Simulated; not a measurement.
# Atoms in YCI

YCI (space group C2/m, No. 12); a = 7.068 Å, b = 3.791 Å, c = 10.114 Å and β = 93.9°. This is the relaxed structure, by PBEsol with D3(BJ) dispersion.

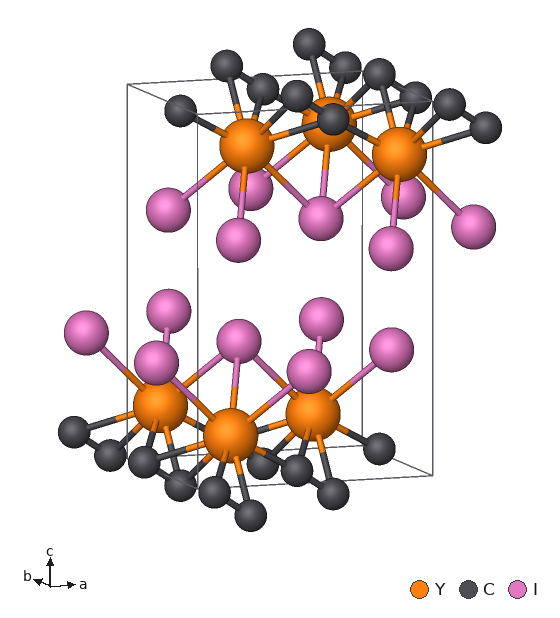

Thin lines mark the conventional cell. Atoms beyond the cell are drawn where they complete the neighbours of those inside.

Around each Y lie five C and three I, five at 2.31–2.61 Å and three at 3.04–3.15 Å. Each C is bound to one C and five Y. Each I is bound to three Y. The bonds drawn link the atoms into layers; none run from one layer to the next.

The conventional cell holds 4 formula units in 270.4 Å³, which makes a density of 5.60 g/cm³.

Cost of the run (cell relaxation, PBEsol+D3(BJ), YCI, 6 atoms, k-mesh 10×10×4, cutoff 420 eV): 65 s of wall time on 8 threads of Arm Neoverse V1, shared host.
